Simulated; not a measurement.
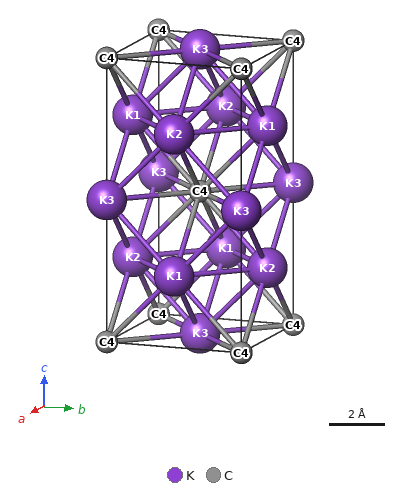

*The starting structure (ball-and-stick view of the cell 2 times as large as that of the calculation, set on its symmetry axes, seen slightly off an axis; atoms are numbered from 1 in the order of the input).*

Geometry relaxation, with input and output: K3C (part 1 of 3)

System: K3C (I4/mmm, 4 atoms in the cell).
Method: DFT PBE, scalar-relativistic, plane waves, PAW, spin-polarised.

The structure was made by a generator, so it may or may not be a known phase. Figures and captions count atoms from 1; the log counts them from 0 in places.

What the program printed
```
Engine: dft, aarch64-unknown-linux-gnu
Pseudopotentials: kind: paw
Pseudopotential: K, paw, valence charge 9, recommended cutoff 420 eV (normal), K.paw
Pseudopotential: C, paw, valence charge 4, recommended cutoff 420 eV (normal), C.paw
Functional definition: PBE
  parameter kappa = 0.804
  parameter beta = 0.06672455060314922
  exchange = pbe_x(kappa = kappa, mu = beta*pi^2/3)
  correlation = pbe_c(beta = beta)
Crystal: 4 atoms, lattice volume = 151.367 Å³
Basis set: ecut = 420 eV, 2937 PW (Γ), exchange–correlation on 90×90×90 points (8 copies of the dense FFT grid, shifted against one another)
Bands: 21, of which v1, the nominal top of the filled ones, is band 16 counted from 1 (15 counted from 0)
Symmetry: 16 space group operations
Space group: I4/mmm (ITA 139), of the structure as read, at distance tolerance 5.3e-5 Å
Magnetic group: BNS 139.531 (UNI 1191), of the structure as read, at distance tolerance 5.3e-5 Å
k-points: 163 of 1728
Non-local potential: K, projectors of the file, l = 0: 3, l = 1: 2, l = 2: 2
Non-local potential: C, projectors of the file, l = 0: 2, l = 1: 2, l = 2: 1
PAW form: soft (Blöchl's): semilocal exchange-correlation on the pseudo side does not see the compensation charge
PAW one-centre angular grid: K, 110 points (default); XC on 64 Gauss nodes
PAW one-centre angular grid: C, 110 points (default); XC on 64 Gauss nodes
Initial density: superposition of atomic densities (chi_scale 0.1, normalization cell, long waves kept (reshape's long-wave potential 0.02 eV rms))
Starting moments: Σ|m| = 1.47 μB on 1 of 4 sites
Initial wavefunctions: pseudopotential atomic-orbital guess
Functional: x = pbe(κ = 0.804, μ = 0.2195149727645171), c = pbe(β = 0.06672455060314922)
iter 1 solved again at ethr=2.33e-3 eV; its pass at ethr=3.10e-3 eV (dr2=7.21e-1 eV) is discarded
SCF iter   1: F=—  HF=-4858.948131 eV  |F-HF|=—  |Δ(HF+E_count)|=         —  Δρ=1.33e-2 (↑1.33e-2 ↓7.08e-3)  dr2=7.57e-1  dr2_m=2.41e-2  M=1.328 μB ∫|m|=1.652 μB  β_m=0.30  ethr=2.33e-3  ⟨swp⟩=1.0  Hψ=43188  notcnv=0
preconditioner: auto → Kerker (q_TF=auto, 2.095 Å⁻¹)  [metal: Δε(μ)=0.006 eV  Ē_g=3.705 eV  σ=0.100 eV  W_gap=0.03  n_scr=22 (ndim 8)  ℏωp=7.4 eV  f_vac=0.000  D(μ)=3.01/eV (n_scr^D=14)]
spin=Collinear: Kerker preconditioning applied to the charge; magnetization (m = ρ↑ − ρ↓) channel mixes plain (no charge-response kernel on spin).
SCF iter   2: F=—  HF=-4858.867339 eV  |F-HF|=—  |Δ(HF+E_count)|=   8.08e-2  Δρ=6.45e-3 (↑6.45e-3 ↓3.64e-3)  dr2=1.39e-1  dr2_m=9.85e-3  M=1.293 μB ∫|m|=1.678 μB  β_m=0.30  ethr=2.33e-3  ⟨swp⟩=2.0  Hψ=8728  notcnv=0  defer=2
SCF iter   3: F=—  HF=-4858.874646 eV  |F-HF|=—  |Δ(HF+E_count)|=   7.31e-3  Δρ=3.58e-3 (↑3.58e-3 ↓2.58e-3)  dr2=8.09e-2  dr2_m=5.76e-3  M=1.265 μB ∫|m|=1.687 μB  β_m=0.30  ethr=4.48e-4  ⟨swp⟩=2.0  Hψ=10059  notcnv=0  defer=61
SCF iter   4: F=—  HF=-4858.881144 eV  |F-HF|=—  |Δ(HF+E_count)|=   6.50e-3  Δρ=2.33e-3 (↑2.33e-3 ↓1.71e-3)  dr2=1.21e-2  dr2_m=3.59e-3  M=1.262 μB ∫|m|=1.692 μB  β_m=0.30  ethr=2.61e-4  ⟨swp⟩=2.3  Hψ=10654  notcnv=0  defer=88
SCF iter   5: F=—  HF=-4858.886540 eV  |F-HF|=—  |Δ(HF+E_count)|=   5.40e-3  Δρ=1.55e-3 (↑1.55e-3 ↓1.44e-3)  dr2=3.70e-3  dr2_m=2.57e-3  M=1.248 μB ∫|m|=1.700 μB  β_m=0.30  ethr=3.90e-5  ⟨swp⟩=1.8  Hψ=7919  notcnv=0  defer=88
SCF iter   6: F=—  HF=-4858.890765 eV  |F-HF|=—  |Δ(HF+E_count)|=   4.23e-3  Δρ=1.27e-3 (↑1.11e-3 ↓1.27e-3)  dr2=8.23e-4  dr2_m=1.88e-3  M=1.239 μB ∫|m|=1.703 μB  β_m=0.30  ethr=1.19e-5  ⟨swp⟩=2.5  Hψ=11098  notcnv=0  defer=88
SCF iter   7: F=—  HF=-4858.893540 eV  |F-HF|=—  |Δ(HF+E_count)|=   2.78e-3  Δρ=1.18e-3 (↑8.81e-4 ↓1.18e-3)  dr2=6.01e-4  dr2_m=1.42e-3  M=1.230 μB ∫|m|=1.707 μB  β_m=0.30  ethr=2.66e-6  ⟨swp⟩=2.0  Hψ=7787  notcnv=0  defer=88
SCF iter   8: F=—  HF=-4858.895467 eV  |F-HF|=—  |Δ(HF+E_count)|=   1.93e-3  Δρ=9.67e-4 (↑7.95e-4 ↓9.67e-4)  dr2=2.36e-4  dr2_m=1.06e-3  M=1.224 μB ∫|m|=1.710 μB  β_m=0.30  ethr=1.94e-6  ⟨swp⟩=2.0  Hψ=7777  notcnv=0  defer=88
SCF iter   9: F=—  HF=-4858.896926 eV  |F-HF|=—  |Δ(HF+E_count)|=   1.46e-3  Δρ=8.87e-4 (↑6.61e-4 ↓8.87e-4)  dr2=2.68e-4  dr2_m=8.20e-4  M=1.219 μB ∫|m|=1.713 μB  β_m=0.30  ethr=7.61e-7  ⟨swp⟩=2.0  Hψ=7794  notcnv=0  defer=88
SCF iter  10: F=—  HF=-4858.897919 eV  |F-HF|=—  |Δ(HF+E_count)|=   9.93e-4  Δρ=6.93e-4 (↑6.93e-4 ↓6.39e-4)  dr2=1.99e-5  dr2_m=6.11e-4  M=1.215 μB ∫|m|=1.714 μB  β_m=0.30  ethr=7.61e-7  ⟨swp⟩=2.0  Hψ=7842  notcnv=0  defer=91
SCF iter  11: F=—  HF=-4858.898749 eV  |F-HF|=—  |Δ(HF+E_count)|=   8.31e-4  Δρ=6.51e-4 (↑5.41e-4 ↓6.51e-4)  dr2=6.51e-5  dr2_m=4.90e-4  M=1.212 μB ∫|m|=1.715 μB  β_m=0.30  ethr=6.43e-8  ⟨swp⟩=2.5  Hψ=11143  notcnv=0  defer=230
SCF iter  12: F=—  HF=-4858.899336 eV  |F-HF|=—  |Δ(HF+E_count)|=   5.87e-4  Δρ=5.50e-4 (↑5.01e-4 ↓5.50e-4)  dr2=8.73e-6  dr2_m=3.82e-4  M=1.209 μB ∫|m|=1.714 μB  β_m=0.30  ethr=6.43e-8  ⟨swp⟩=2.5  Hψ=12019  notcnv=0  defer=236
SCF iter  13: F=—  HF=-4858.899782 eV  |F-HF|=—  |Δ(HF+E_count)|=   4.46e-4  Δρ=5.34e-4 (↑4.11e-4 ↓5.34e-4)  dr2=2.90e-5  dr2_m=3.08e-4  M=1.206 μB ∫|m|=1.714 μB  β_m=0.30  ethr=2.82e-8  ⟨swp⟩=2.7  Hψ=11257  notcnv=0  defer=244
SCF iter  14: F=—  HF=-4858.900133 eV  |F-HF|=—  |Δ(HF+E_count)|=   3.52e-4  Δρ=5.06e-4 (↑3.43e-4 ↓5.06e-4)  dr2=4.99e-5  dr2_m=2.49e-4  M=1.204 μB ∫|m|=1.713 μB  β_m=0.30  ethr=2.82e-8  ⟨swp⟩=2.1  Hψ=9346  notcnv=0  defer=259
SCF iter  15: F=—  HF=-4858.900399 eV  |F-HF|=—  |Δ(HF+E_count)|=   2.65e-4  Δρ=4.17e-4 (↑3.39e-4 ↓4.17e-4)  dr2=1.38e-5  dr2_m=1.98e-4  M=1.203 μB ∫|m|=1.712 μB  β_m=0.30  ethr=2.82e-8  ⟨swp⟩=2.3  Hψ=10407  notcnv=0  defer=262
SCF iter  16: F=—  HF=-4858.900612 eV  |F-HF|=—  |Δ(HF+E_count)|=   2.14e-4  Δρ=4.17e-4 (↑2.68e-4 ↓4.17e-4)  dr2=4.32e-5  dr2_m=1.62e-4  M=1.201 μB ∫|m|=1.711 μB  β_m=0.30  ethr=2.82e-8  ⟨swp⟩=2.0  Hψ=7831  notcnv=0  defer=269
SCF iter  17: F=—  HF=-4858.900781 eV  |F-HF|=—  |Δ(HF+E_count)|=   1.69e-4  Δρ=3.92e-4 (↑2.26e-4 ↓3.92e-4)  dr2=5.21e-5  dr2_m=1.31e-4  M=1.200 μB ∫|m|=1.710 μB  β_m=0.30  ethr=2.82e-8  ⟨swp⟩=2.0  Hψ=7920  notcnv=0  defer=269
SCF iter  18: F=—  HF=-4858.900921 eV  |F-HF|=—  |Δ(HF+E_count)|=   1.40e-4  Δρ=3.85e-4 (↑1.76e-4 ↓3.85e-4)  dr2=8.26e-5  dr2_m=1.07e-4  M=1.199 μB ∫|m|=1.709 μB  β_m=0.30  ethr=2.82e-8  ⟨swp⟩=2.0  Hψ=7920  notcnv=0  defer=269
SCF iter  19: F=—  HF=-4858.901040 eV  |F-HF|=—  |Δ(HF+E_count)|=   1.19e-4  Δρ=3.88e-4 (↑1.27e-4 ↓3.88e-4)  dr2=1.31e-4  dr2_m=8.77e-5  M=1.198 μB ∫|m|=1.707 μB  β_m=0.30  ethr=2.82e-8  ⟨swp⟩=2.0  Hψ=7839  notcnv=0  defer=269
SCF iter  20: F=—  HF=-4858.901117 eV  |F-HF|=—  |Δ(HF+E_count)|=   7.70e-5  Δρ=3.38e-4 (↑1.21e-4 ↓3.38e-4)  dr2=8.95e-5  dr2_m=7.01e-5  M=1.197 μB ∫|m|=1.706 μB  β_m=0.30  ethr=2.82e-8  ⟨swp⟩=2.0  Hψ=7807  notcnv=0  defer=269
SCF iter  21: F=—  HF=-4858.901195 eV  |F-HF|=—  |Δ(HF+E_count)|=   7.84e-5  Δρ=3.42e-4 (↑8.61e-5 ↓3.42e-4)  dr2=1.30e-4  dr2_m=5.75e-5  M=1.196 μB ∫|m|=1.704 μB  β_m=0.30  ethr=2.82e-8  ⟨swp⟩=2.0  Hψ=7808  notcnv=0  defer=269
SCF iter  22: F=—  HF=-4858.901223 eV  |F-HF|=—  |Δ(HF+E_count)|=   2.75e-5  Δρ=2.25e-4 (↑1.34e-4 ↓2.25e-4)  dr2=1.41e-5  dr2_m=4.41e-5  M=1.195 μB ∫|m|=1.703 μB  β_m=0.30  ethr=2.82e-8  ⟨swp⟩=3.0  Hψ=11976  notcnv=0  defer=269
Mixer restart at iter 22: flushing history
spin-set hold released at iteration 22 (site moments' squared step at or under half its running peak, from the soft ceiling on): the magnetisation degrees of freedom join the quasi-Newton model from the next iteration; the mixer history was flushed
SCF iter  23: F=—  HF=-4858.901264 eV  |F-HF|=—  |Δ(HF+E_count)|=   4.12e-5  Δρ=2.07e-4 (↑1.21e-4 ↓2.07e-4)  dr2=1.59e-5  dr2_m=3.66e-5  M=1.195 μB ∫|m|=1.701 μB  β_m=0.30  ethr=2.82e-8  ⟨swp⟩=2.0  Hψ=7756  notcnv=0  defer=269
SCF iter  24: F=—  HF=-4858.901367 eV  |F-HF|=—  |Δ(HF+E_count)|=   1.03e-4  Δρ=1.47e-4 (↑7.94e-5 ↓1.47e-4)  dr2=1.80e-5  dr2_m=1.70e-5  M=1.193 μB ∫|m|=1.697 μB  β_m=0.41  ethr=2.82e-8  ⟨swp⟩=2.4  Hψ=7944  notcnv=0  defer=269
SCF iter  25: F=—  HF=-4858.901429 eV  |F-HF|=—  |Δ(HF+E_count)|=   6.12e-5  Δρ=6.34e-5 (↑5.51e-5 ↓6.34e-5)  dr2=6.93e-6  dr2_m=4.46e-6  M=1.192 μB ∫|m|=1.690 μB  β_m=0.74  ethr=2.82e-8  ⟨swp⟩=2.6  Hψ=8076  notcnv=0  defer=270
SCF iter  26: F=—  HF=-4858.901448 eV  |F-HF|=—  |Δ(HF+E_count)|=   1.90e-5  Δρ=1.53e-5 (↑1.53e-5 ↓1.46e-5)  dr2=1.49e-6  dr2_m=1.87e-7  M=1.190 μB ∫|m|=1.684 μB  β_m=0.87  ethr=2.23e-8  ⟨swp⟩=2.8  Hψ=9314  notcnv=0  defer=270
SCF iter  27: F=—  HF=-4858.901448 eV  |F-HF|=—  |Δ(HF+E_count)|=   5.15e-7  Δρ=1.17e-5 (↑1.17e-5 ↓3.57e-6)  dr2=4.80e-7  dr2_m=4.51e-8  M=1.190 μB ∫|m|=1.682 μB  β_m=0.93  ethr=4.80e-9  ⟨swp⟩=2.0  Hψ=7855  notcnv=0  defer=270
iter 28 did not close the SCF: its close was put off until two iterations running show no level that it waits for move by more than its bar (scf_convergence_deferred on its scf_iter line)
SCF iter  28: F=-4858.901448 eV  HF=-4858.901448 eV  |F-HF|=2.34e-8  |Δ(HF+E_count)|=   1.94e-8  Δρ=2.13e-6 (↑2.13e-6 ↓2.12e-6)  dr2=7.06e-8  dr2_m=4.89e-10  M=1.190 μB ∫|m|=1.682 μB  β_m=0.97  ethr=3.23e-10  ⟨swp⟩=10.3  Hψ=42868  notcnv=0
iter 29 did not close the SCF: its close was put off until two iterations running show no level that it waits for move by more than its bar (scf_convergence_deferred on its scf_iter line)
SCF iter  29: F=-4858.901448 eV  HF=-4858.901448 eV  |F-HF|=4.14e-10  |Δ(HF+E_count)|=  9.27e-10  Δρ=6.92e-7 (↑6.92e-7 ↓6.08e-7)  dr2=5.25e-9  dr2_m=1.46e-10  M=1.190 μB ∫|m|=1.682 μB  β_m=0.98  ethr=2.28e-10  ⟨swp⟩=5.0  Hψ=35085  notcnv=0
SCF iter  30: F=-4858.901448 eV  HF=-4858.901448 eV  |F-HF|=1.15e-10  |Δ(HF+E_count)|=   1.36e-9  Δρ=2.10e-7 (↑2.10e-7 ↓2.06e-7)  dr2=4.40e-10  dr2_m=1.12e-11  M=1.190 μB ∫|m|=1.682 μB  ethr=1.69e-11  ⟨swp⟩=4.2  Hψ=30336  notcnv=0
SCF 1 converged in 30 iterations: F = -4858.901448 eV  dr2 = 4.40e-10
  greatest PAW one-centre occupation: 0.989 electrons in one spin orbital (limit 2), on the K atom at site 2 (counted from 0), in its partial waves of l = 0
relax step   1: F+E_penalty+E_count = -4858.90144810 eV  Δ(F+E_penalty+E_count) = +0.000e0 eV  max|allowed force component| = 6.072e-18 eV/Å  Δτ_max = 0.0000 Å  P = -0.752 GPa  Ω = 151.367 Å³  (30 SCF iters, dr2 threshold 1.00e-7 eV, accepted)
Crystal: 4 atoms, lattice volume = 147.126 Å³
Basis set: ecut = 420 eV, 2897 PW (Γ), exchange–correlation on 90×90×90 points (8 copies of the dense FFT grid, shifted against one another)
Initial density: handed on by an earlier stage of this run
Starting moments: Σ|m| = 1.47 μB on 1 of 4 sites; this step starts from the density that it was given
Initial wavefunctions: those handed on with the density
iter 1 solved again at ethr=6.68e-6 eV; its pass at ethr=3.10e-3 eV (dr2=2.07e-3 eV) is discarded
```

Timing: the PBE cell relaxation behind this (4 atoms in its input) took 7.8 min on one thread of Arm Neoverse V2, with a peak memory of 1 GiB. Command: `dft run input.yaml --threads 1 --pin off --max-ram 2560MiB --backend cpu --events-out ev --progress --plain --runs-dir out`. The host was shared, and the program was a development build.
